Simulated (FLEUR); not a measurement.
# FeP: which magnetic order is lowest, part 2 of 3

A self-consistent run ends on one state, which hangs on the start. Several orders of FeP are started in FLEUR and their energies compared.

FLEUR MaX-R8.1; PBE; all-electron FLAPW, Dirac cores, scalar-relativistic bands.

So far. Step 2 (Start 1: ferro ++++): After 28 cycles the largest moment stands at 0.472 μB.

### Step 3. Run 2 (antiferro +-+-)

Another pattern of signs weighs the neighbour shells otherwise.

The input, inp.xml:

```
<?xml version="1.0" encoding="UTF-8" standalone="no"?>
<fleurInput fleurInputVersion="0.39">
   <comment>
      FeP
   </comment>
   <calculationSetup>
      <cutoffs Kmax="4.4" Gmax="13.2" GmaxXC="13.2" numbands="0"/>
      <scfLoop itmax="90" minDistance="0.00002" maxIterBroyd="15" imix="Anderson" alpha="0.05" precondParam="0.0" spinf="2.0" sdNocoIR="T"/>
      <coreElectrons ctail="T" frcor="F" kcrel="0" coretail_lmax="0"/>
      <xcFunctional name="pbe" relativisticCorrections="F"/>
      <magnetism jspins="2"/>
      <soc l_soc="F" theta="0.0" phi="0.0" spav="F"/>
      <expertModes spex="0" secvar="F"/>
      <geometryOptimization l_f="F" forcealpha="1.0" forcemix="BFGS" epsdisp="0.00001" epsforce="0.00001"/>
      <ldaU l_linMix="F" mixParam="0.05" spinf="1.0"/>
   </calculationSetup>
   <cell>
      <bzIntegration valenceElectrons="84.0" mode="hist" fermiSmearingEnergy="0.00183747">
         <kPointListSelection listName="default-1"/>
         <xi:include xmlns:xi="http://www.w3.org/2001/XInclude" href="kpts.xml"> </xi:include>
      </bzIntegration>
      <xi:include xmlns:xi="http://www.w3.org/2001/XInclude" href="sym.xml"> </xi:include>
      <bulkLattice scale="1.0">
         <bravaisMatrix>
            <row-1>    9.8020094083002007     0.0000000000000000     0.0000000000000000</row-1>
            <row-2>    0.0000000000000000     5.8449229033877996     0.0000000000000000</row-2>
            <row-3>    0.0000000000000000     0.0000000000000000    10.9471834398077998</row-3>
         </bravaisMatrix>
      </bulkLattice>
   </cell>
   <atomSpecies>
      <species name="Iron (Fe) 2.800" element="Fe" atomicNumber="26">
         <mtSphere radius="2.45" gridPoints="811" logIncrement="0.015"/>
         <atomicCutoffs lmax="10" lnonsphr="8"/>
         <electronConfig flipSpins="F">
            <coreConfig>(1s1/2) (2s1/2) (2p1/2) (2p3/2)</coreConfig>
            <valenceConfig>(3s1/2) (3p1/2) (3p3/2) (4s1/2) (3d3/2) (3d5/2)</valenceConfig>
            <stateOccupation state="(3d3/2)" spinUp="1.4" spinDown="1.0"/>
            <stateOccupation state="(3d5/2)" spinUp="3.0" spinDown="0.6"/>
         </electronConfig>
         <energyParameters s="4" p="4" d="3" f="4"/>
         <lo type="SCLO" l="0" n="3" eDeriv="0"/>
         <lo type="SCLO" l="1" n="3" eDeriv="0"/>
      </species>
      <species name="Iron (Fe) -2.800" element="Fe" atomicNumber="26">
         <mtSphere radius="2.45" gridPoints="811" logIncrement="0.015"/>
         <atomicCutoffs lmax="10" lnonsphr="8"/>
         <electronConfig flipSpins="F">
            <coreConfig>(1s1/2) (2s1/2) (2p1/2) (2p3/2)</coreConfig>
            <valenceConfig>(3s1/2) (3p1/2) (3p3/2) (4s1/2) (3d3/2) (3d5/2)</valenceConfig>
            <stateOccupation state="(3d3/2)" spinUp="1.0" spinDown="1.4"/>
            <stateOccupation state="(3d5/2)" spinUp="0.6" spinDown="3.0"/>
         </electronConfig>
         <energyParameters s="4" p="4" d="3" f="4"/>
         <lo type="SCLO" l="0" n="3" eDeriv="0"/>
         <lo type="SCLO" l="1" n="3" eDeriv="0"/>
      </species>
      <species name="Phosphorous (P)" element="P" atomicNumber="15">
         <mtSphere radius="1.65" gridPoints="547" logIncrement="0.021"/>
         <atomicCutoffs lmax="6" lnonsphr="4"/>
         <electronConfig flipSpins="F">
            <coreConfig>(1s1/2) (2s1/2) (2p1/2) (2p3/2)</coreConfig>
            <valenceConfig>(3s1/2) (3p1/2) (3p3/2)</valenceConfig>
            <stateOccupation state="(3p1/2)" spinUp="0.500000" spinDown="0.500000"/>
            <stateOccupation state="(3p3/2)" spinUp="1.000000" spinDown="1.000000"/>
         </electronConfig>
         <energyParameters s="3" p="3" d="3" f="4"/>
      </species>
   </atomSpecies>
   <atomGroups>
      <atomGroup species="Iron (Fe) 2.800">
         <relPos label="                   1">-.0050000000 -1.000/4.000 1.000/5.000</relPos>
         <relPos label="                   3">-.4950000000 1.000/4.000 -3.000/10.000</relPos>
         <force calculate="T" relaxXYZ="TTT"/>
      </atomGroup>
      <atomGroup species="Iron (Fe) -2.800">
         <relPos label="                   2">.0050000000 1.000/4.000 -1.000/5.000</relPos>
         <relPos label="                   4">.4950000000 -1.000/4.000 3.000/10.000</relPos>
         <force calculate="T" relaxXYZ="TTT"/>
      </atomGroup>
      <atomGroup species="Phosphorous (P)">
         <relPos label="                   5">-.1900000000 -1.000/4.000 -.4300000000</relPos>
         <relPos label="                   7">-.3100000000 1.000/4.000 .0700000000</relPos>
         <force calculate="T" relaxXYZ="TTT"/>
      </atomGroup>
      <atomGroup species="Phosphorous (P)">
         <relPos label="                   6">.1900000000 1.000/4.000 .4300000000</relPos>
         <relPos label="                   8">.3100000000 -1.000/4.000 -.0700000000</relPos>
         <force calculate="T" relaxXYZ="TTT"/>
      </atomGroup>
   </atomGroups>
   <output dos="F" band="F" slice="F">
      <bandDOS minEnergy="-.5*Htr" maxEnergy="0.5*Htr" sigma="0.015" storeEVData="T"/>
      <plotting iplot="0" polar="F">
         <plot TwoD="T" vec1="  1.0  0.0  0.0" vec2="  0.0  1.0  0.0" vec3="  0.0  0.0  1.0" zero="  0.0  0.0  0.0" file="plot"/>
      </plotting>
      <moessbauerParams electricFieldGradient="F" isomerShift="F" coreHyperfine="F" valenceHyperfine="F"/>
   </output>
</fleurInput>
```

The input, crystal.txt:

```
FeP
&input film=F cartesian=F /
5.18700000000  0.00000000000  0.00000000000
0.00000000000  3.09300000000  0.00000000000
0.00000000000  0.00000000000  5.79300000000
1.8897261246
1.0 1.0 1.0

8
26 0.99500000000  0.75000000000  0.20000000000 : 2.800
26 0.00500000000  0.25000000000  0.80000000000 : -2.800
26 0.50500000000  0.25000000000  0.70000000000 : 2.800
26 0.49500000000  0.75000000000  0.30000000000 : -2.800
15 0.81000000000  0.75000000000  0.57000000000
15 0.19000000000  0.25000000000  0.43000000000
15 0.69000000000  0.25000000000  0.07000000000
15 0.31000000000  0.75000000000  0.93000000000

&kpt div1=8 div2=12 div3=6 gamma=T /
```

The run is started by

```
$ OMP_NUM_THREADS=1 inpgen -f crystal.txt > inpgen.log  # inp.xml is then edited as shown
$ OMP_NUM_THREADS=1 mpirun -n 8 fleur_MPI > fleur.log
```

What it wrote:

```text
[banner, memory and clock lines left out]
Welcome to FLEUR        (www.flapw.de)
      MaX-Release 8.1          (www.max-centre.eu)

 ========== k-point set info ==========
 Selected k-point list: default-1
 k-point list type: mesh
 0 x 0 x 0
 Number of k points: 144

 ------------Calculation Setup---------------------------
 Number of PE/node        :            8
 Number of OMP-threads    :            1
 k-points in parallel     :            8
 pe's per k-point         :            1
 No of k-point loops      :           18
 Eigenvalue solver        :       lapack
 Number of basis functions:          972
 Approximate size of matrices (H+S) per k-point:         0.028 GB
 Iteration:     1   Distance:      23.87039819 me/bohr^3
 Iteration:     2   Distance:      22.92886895 me/bohr^3
 Iteration:     3   Distance:      13.87652673 me/bohr^3
 Iteration:     4   Distance:       5.73405807 me/bohr^3
 Iteration:     5   Distance:       7.65366659 me/bohr^3
 Iteration:     6   Distance:       5.57860572 me/bohr^3
 Iteration:     7   Distance:       5.54210915 me/bohr^3
 Iteration:     8   Distance:       3.09973073 me/bohr^3
 Iteration:     9   Distance:       1.77396259 me/bohr^3
 Iteration:    10   Distance:       1.24946530 me/bohr^3
[... 13 iterations left out ...]
 Iteration:    24   Distance:       0.00082248 me/bohr^3
 Iteration:    25   Distance:       0.00081920 me/bohr^3
 Iteration:    26   Distance:       0.00036670 me/bohr^3
 Iteration:    27   Distance:       0.00015219 me/bohr^3
 Iteration:    28   Distance:       0.00005512 me/bohr^3
 Iteration:    29   Distance:       0.00004539 me/bohr^3
 Iteration:    30   Distance:       0.00004386 me/bohr^3
 Iteration:    31   Distance:       0.00004085 me/bohr^3
 Iteration:    32   Distance:       0.00003334 me/bohr^3
 Iteration:    33   Distance:       0.00001403 me/bohr^3

 ********************************************************************
 Run finished successfully
 Stop message:
   all done
 ********************************************************************

--- out.xml (last complete iteration) ---
<iteration numberForCurrentRun="   33" overallNumber="   33">
         [... left out ...]
         <bandgap value="0.0000046576" units="eV"/>
         <sumValenceSingleParticleEnergies value="-43.5188131947" units="Htr"/>
         <FermiEnergy value="0.4392810371" units="Htr"/>
         <valenceDensity>
            <mtCharges spin="1">
               <mtCharge atomType="1" total="8.2619704" s="1.2256042" p="3.3271222" d="3.6712306" f="0.0300374"/>
               <mtCharge atomType="2" total="7.5132149" s="1.2156717" p="3.3187453" d="2.9408244" f="0.0296927"/>
               <mtCharge atomType="3" total="0.8493254" s="0.3549230" p="0.4526269" d="0.0396037" f="0.0019337"/>
               <mtCharge atomType="4" total="0.8489233" s="0.3532702" p="0.4536754" d="0.0397644" f="0.0019680"/>
            </mtCharges>
            <mtCharges spin="2">
               <mtCharge atomType="1" total="7.5132170" s="1.2156719" p="3.3187455" d="2.9408262" f="0.0296926"/>
               <mtCharge atomType="2" total="8.2619716" s="1.2256044" p="3.3271224" d="3.6712316" f="0.0300374"/>
               <mtCharge atomType="3" total="0.8489222" s="0.3532700" p="0.4536745" d="0.0397643" f="0.0019681"/>
               <mtCharge atomType="4" total="0.8493248" s="0.3549230" p="0.4526264" d="0.0396036" f="0.0019337"/>
            </mtCharges>
            <spinDependentCharge spin="1" total="41.9999986" interstitial="7.0531307" mtSpheres="34.9468679"/>
            <spinDependentCharge spin="2" total="42.0000014" interstitial="7.0531300" mtSpheres="34.9468714"/>
            <totalCharge value="84.0000000000"/>
         </valenceDensity>
         [... left out ...]
         <magneticMomentsInMTSpheres units="muBohr">
            <globalMagMoment atomType="1" vec="0.00000   0.00000   0.74875"/>
            <localMagMoment atomType="1" vec="0.00000   0.00000   0.74875"/>
            <globalMagMoment atomType="2" vec="0.00000   0.00000  -0.74876"/>
            <localMagMoment atomType="2" vec="0.00000   0.00000  -0.74876"/>
            <globalMagMoment atomType="3" vec="0.00000   0.00000   0.00040"/>
            <localMagMoment atomType="3" vec="0.00000   0.00000   0.00040"/>
            <globalMagMoment atomType="4" vec="0.00000   0.00000  -0.00040"/>
            <localMagMoment atomType="4" vec="0.00000   0.00000  -0.00040"/>
         </magneticMomentsInMTSpheres>
         [... left out ...]
         <totalEnergy value="    -6459.8000937666" units="Htr">
            <sumOfEigenvalues value="    -3678.5167340584">
               <coreElectrons value="-3634.9979208638"/>
               <valenceElectrons value="-43.5188131947"/>
            </sumOfEigenvalues>
            <densityCoulombPotentialIntegral value="-9801.5777333058"/>
            <densityEffectivePotentialIntegral value="-10212.4486659213"/>
            <chargeDenXCDenIntegral value="-316.9348035227"/>
            <FockExchangeEnergyValence value="0.0000000000"/>
            <FockExchangeEnergyCore value="0.0000000000"/>
         [... left out ...]
            <tkbTimesEntropy value="0.0006006263"/>
            <freeEnergy value="-6459.8006943930"/>
            <extrapolationTo0K value="-6459.8003940798"/>
         </totalEnergy>
         <densityConvergence units="me/bohr^3">
            <chargeDensity spin="1" distance="0.0000086951"/>
            <chargeDensity spin="2" distance="0.0000086791"/>
            <overallChargeDensity distance="0.0000102523"/>
            <spinDensity distance="0.0000140268"/>
         </densityConvergence>
      </iteration>
```

Run time: 42 min. Hardware: 8 MPI ranks of Arm Neoverse N1, shared host; peak memory 1.4 GiB; 5.5 h of CPU time.

Spin moment in the muffin-tin sphere by atom:

| atom | spin moment in the muffin-tin sphere (μB) |
| --- | --- |
| Fe1 | 0.749 |
| Fe2 | -0.749 |
| Fe3 | 0.749 |
| Fe4 | -0.749 |
| P5 | 0.000 |
| P6 | 0.000 |
| P7 | 0.000 |
| P8 | 0.000 |

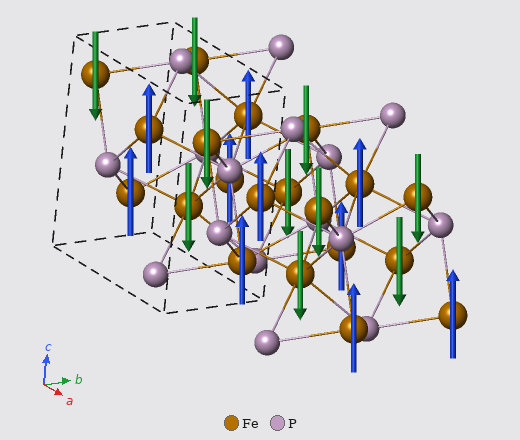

Spin moment in the muffin-tin sphere as arrows, the longest 0.749 μB. Up and down stand for the sign. Arrows give size and sign along the axis of quantisation, drawn up and down the page. The two directions have two colours. 2×2×1 cells are drawn. Some periodic images of atoms are drawn too.

Read from the output:

```
free energy                                                       : -175780.1318 eV
program's band gap on this mesh (in a metal only a level spacing) : 4.66e-6 eV
net moment                                                        : 0 μB
final state                                                       : antiferromagnetic
```

It lies 18.5 meV a seeded atom under the first start, and its largest moment is 0.749 μB against 0.472 μB.

### Step 4. Energies of the orders

Free energies are divided by the number of seeded atoms.

Orders:

| start | final state | typed order kept | energy over the lowest (meV a seeded atom) | largest sphere moment (μB) | net moment (μB a primitive cell) | mesh matched | CPU time (s) |
| --- | --- | --- | --- | --- | --- | --- | --- |
| ferro ++++ | ferromagnetic | yes | 18.53 | 0.4723 | 1.722 | yes | 7314 |
| antiferro +-+- | antiferromagnetic | yes | 0 | 0.7488 | 0 | yes | 19938 |

(Continued in part 3 of 3.)

[Logs and program files are shortened in this print: banners, set-up blocks, solver, clock and traceback lines can be left out without a mark of their own.]

[Logs are printed without paths, hosts, clocks, repeated set-up lines and the standing remarks that a program may print on its own settings, such as how far it seeks lower states.]

[Hosts, paths, dates, database ids (printed as entryN), source tags and the programs' standing remarks are cut or masked in the printed files.]

[Where a cell is said to come from a database of computed structures, the database is the Materials Project.]
